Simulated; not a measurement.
**Run report: C₆H₁₂O₂, single-point calculation**

C₆H₁₂O₂, SMILES CCCCC(=O)OC, computed with RKS PBE0-D4/def2-TZVPP.

The geometry comes from this level: PBE0-D4/def2-TZVP.

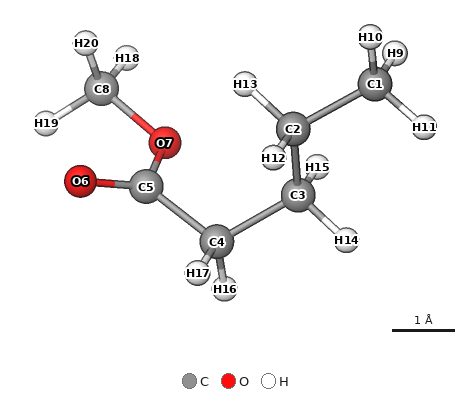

Figure 1. The input geometry (ball-and-stick view, seen at a tilt; atoms are numbered from 1 in the order of the input). Bond lengths as drawn: C–C 1.50 to 1.53 Å, C–H 1.09 to 1.10 Å and C–O 1.20 to 1.42 Å.

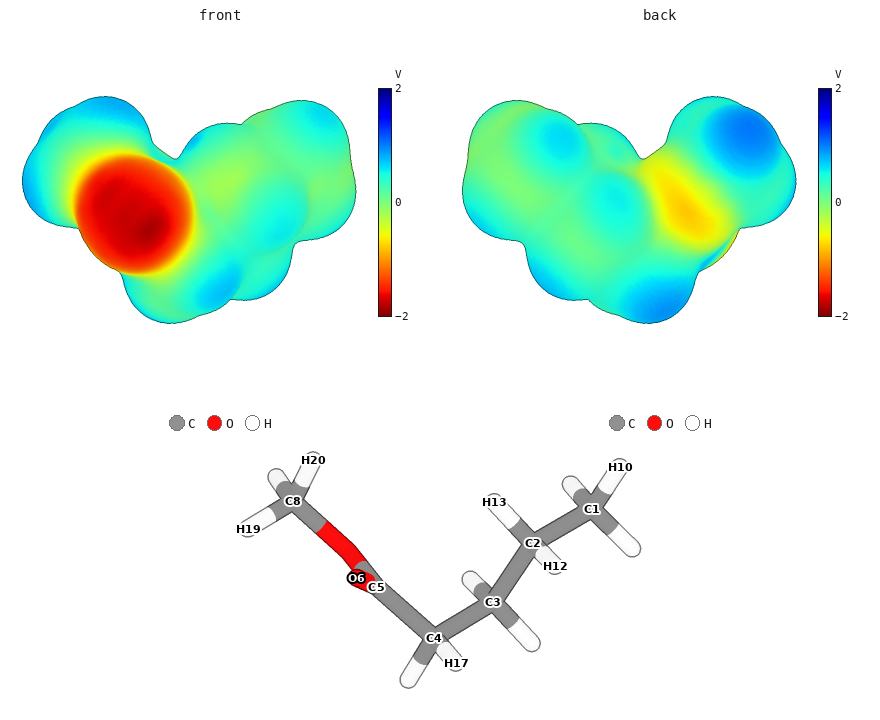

Figure 2. The electrostatic potential painted on the density surface at 0.002 e/bohr³, seen at a tilt and from behind; red is negative and blue positive. The bare structure is drawn below in the same view.

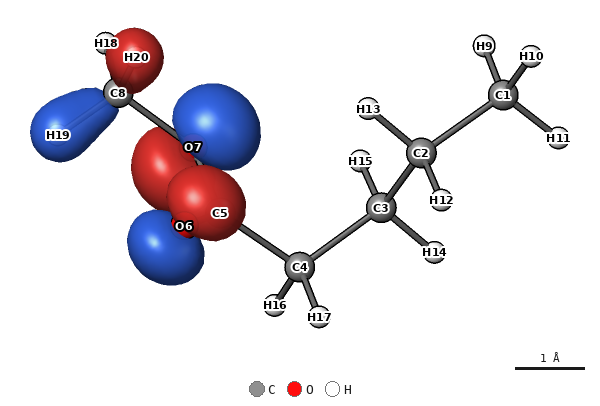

Figure 3. One frontier orbital at ±0.2 Å⁻³ᐟ² (red and blue are the two phases), seen face on. The HOMO−1, at −8.73 eV.

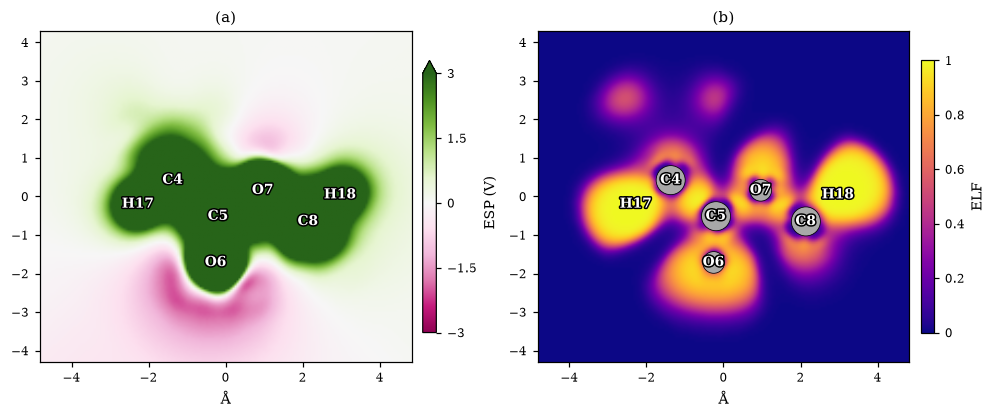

Figure 4. (a) molecular electrostatic potential; (b) ELF on the plane of atoms C5, O7 and C8. Grey discs, where drawn, cover atomic cores. Atoms in the plane: C, O and H. C–O (1.20 Å): the ELF peaks at about 0.85 between the atoms; a multiple bond by its length, whose ELF region spreads away from the axis. C–C (1.50 Å): the ELF peaks at about 1 between the atoms, as expected for localised, shared-pair bonding. C–H (1.09 Å): the ELF climbs to about 1 towards the hydrogen, as it does in any bond to H (a covalent bond by its length). C–O (1.34 Å): the ELF peaks at about 0.90 between the atoms (a shared but strongly polarised pair).

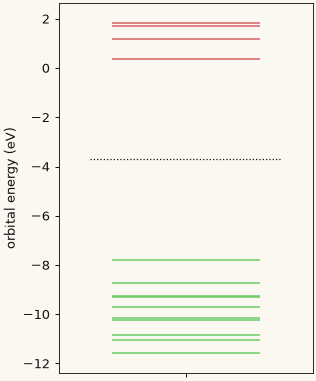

Figure 5. Orbital energies near the frontier; the dotted line parts filled from empty levels, and levels within 0.02 eV of each other stand side by side. Highest filled −7.81 eV, lowest empty 0.38 eV, 8.19 eV apart.

These pictures come from the run below.

Input
```yaml
crystal:
  periodic: [false, false, false]
  atoms:
    - {symbol: C, position_ang: [2.414882, -1.464157, 0.293601]}
    - {symbol: C, position_ang: [1.160569, -0.743680, 0.754717]}
    - {symbol: C, position_ang: [-0.099590, -1.287013, 0.101047]}
    - {symbol: C, position_ang: [-1.370259, -0.584514, 0.567520]}
    - {symbol: C, position_ang: [-1.382763, 0.889807, 0.272365]}
    - {symbol: O, position_ang: [-1.559701, 1.762370, 1.079480]}
    - {symbol: O, position_ang: [-1.174659, 1.130244, -1.031340]}
    - {symbol: C, position_ang: [-1.168075, 2.503640, -1.402300]}
    - {symbol: H, position_ang: [2.547269, -1.370364, -0.787899]}
    - {symbol: H, position_ang: [3.308697, -1.060472, 0.774110]}
    - {symbol: H, position_ang: [2.365195, -2.531438, 0.527475]}
    - {symbol: H, position_ang: [1.065695, -0.821110, 1.843737]}
    - {symbol: H, position_ang: [1.252209, 0.326614, 0.536784]}
    - {symbol: H, position_ang: [-0.193487, -2.355462, 0.322552]}
    - {symbol: H, position_ang: [-0.016664, -1.200279, -0.986362]}
    - {symbol: H, position_ang: [-2.240749, -1.027360, 0.072957]}
    - {symbol: H, position_ang: [-1.507066, -0.691572, 1.644539]}
    - {symbol: H, position_ang: [-0.981131, 2.522441, -2.473909]}
    - {symbol: H, position_ang: [-2.128293, 2.968884, -1.174277]}
    - {symbol: H, position_ang: [-0.383779, 3.042622, -0.868499]}
basis:
  gaussian: {orbitals: def2-TZVPP}
hamiltonian: {xc: pbe0, dispersion: d4}
output: {orbitals: {seedname: orbitals}}
```

Run as:
```bash
dft run in.yaml --threads 2 --pin off --events-out ev --progress --plain --max-ram 32768MiB --backend cuda --devices 0, --max-vram 18GiB
```

Output
```
Functional definition: PBE0
  name "PBE0"
  cite "Adamo & Barone, J. Chem. Phys. 110, 6158 (1999) doi:10.1063/1.478522"
  cite "Perdew, Burke & Ernzerhof, Phys. Rev. Lett. 77, 3865 (1996) doi:10.1103/PhysRevLett.77.3865"
  parent pbe
  parameter a = 0.25
  parameter kappa = 0.804
  parameter beta = 0.06672455060314922
  exchange = (1 - a)*pbe_x(kappa = kappa, mu = beta*pi^2/3) + a*exact_x
  correlation = pbe_c(beta = beta)
2090 factors; their error is unknown
mean field evaluation 1: about -10490.4277 eV, gradient 8.1e1 eV
mean field evaluation 2: about -10484.5318 eV, gradient 9.7e1 eV
mean field evaluation 4: about -10504.3565 eV, gradient 7.3e0 eV
mean field evaluation 8: about -10504.4512 eV, gradient 2.0e-1 eV
mean field evaluation 16: about -10504.4362 eV, gradient 4.7e-4 eV
mean field -10504.43624979 eV, -386.0309120171 hartree, gradient 4.0e-5 eV, S^2 0.000000; 0 other end points of the search recorded, 0 dependent functions left out
reference -10504.43629066 eV, -386.0309135191 hartree; 32, 32 occupied and 384, 384 virtual orbitals, 2090 factors
Total energy: -10504.78776476 eV, -386.0438299539 hartree
```

Results in brief

- outcome: converged
- total energy: −10504.7878 eV
- mean-field energy: −10504.4363 eV
- dispersion energy: −0.3515 eV
- SCF solution under orbital rotations: stable
- HOMO: −7.81 eV
- LUMO: 0.38 eV
- hardware: 2 CPU threads and a GPU, shared host
- wall time: 11 s (CPU time 5.8 s; the host was busy)
- peak memory: 0.9 GiB

Hardware used: one NVIDIA H100 GPU, with 2 threads of AMD EPYC 7R13. The machine and GPU were shared with other jobs. The program was a development build.
